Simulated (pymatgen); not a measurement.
# X-ray and neutron powder patterns of TiCrCuS₄

TiCrCuS₄, monoclinic, space group P2₁/m (No. 11), with a = 5.767 Å, b = 3.387 Å, c = 11.498 Å and β = 90.4° (computed by DFT). Both patterns were computed from this one structure by kinematic theory, for Mo Kα₁ radiation (0.7093 Å) and neutrons of 1 Å (nuclear scattering alone). The axis d doesn’t depend on the wavelength, so lines of the same planes stand at the same place.

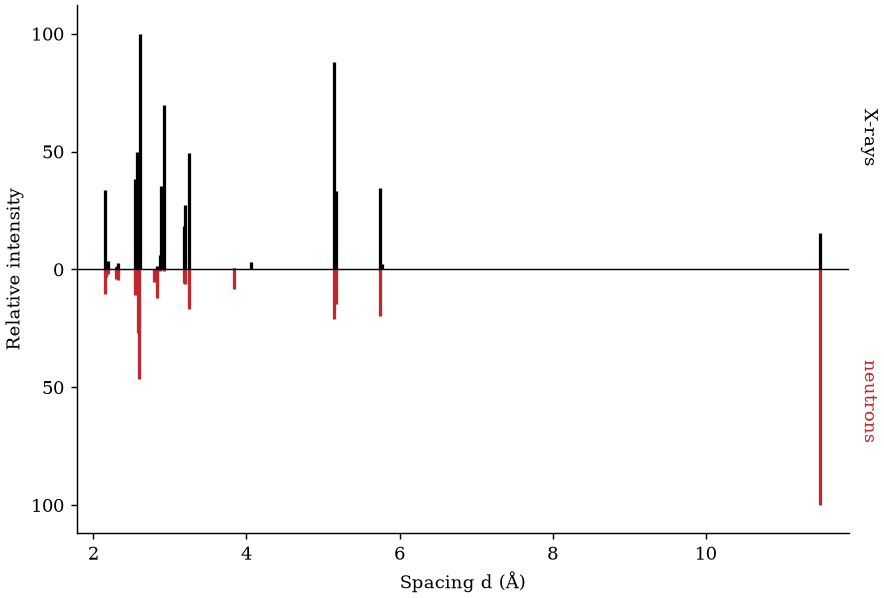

In the range that both cover, (112̄) (d = 2.608 Å) is the strongest line with X-rays and (001) (d = 11.498 Å) with neutrons. (001) goes from 16 % with X-rays to 100 % with neutrons. (110) goes from 70 % with X-rays to 1 % with neutrons. X-rays scatter from electrons, so Cu with 29 of them outweighs S with 16, and the atoms' scattering falls off towards small d. Neutrons scatter from nuclei, without such a fall-off, and with scattering lengths that have nothing to do with the number of electrons: 7.7 fm for Cu, 3.6 fm for Cr, −3.4 fm for Ti and 2.8 fm for S. The negative sign of Ti means a phase opposite to that of the other nuclei. The X-ray pattern was computed with B factors of 0.7 to 0.9 Å², the neutron pattern with B factors of 0.8 to 1.3 Å². Both patterns are scaled to their strongest line in the range shown; lines under about 0.5 % are missing. The run says nothing on whether this crystal structure is the stable one.

Wall times of the underlying runs (pymatgen, TiCrCuS4), all on 1 thread of Arm Neoverse N1, shared host:

| run | wall time |
| --- | --- |
| X-ray powder pattern | 2.1 s |
| neutron powder pattern | 2.1 s |
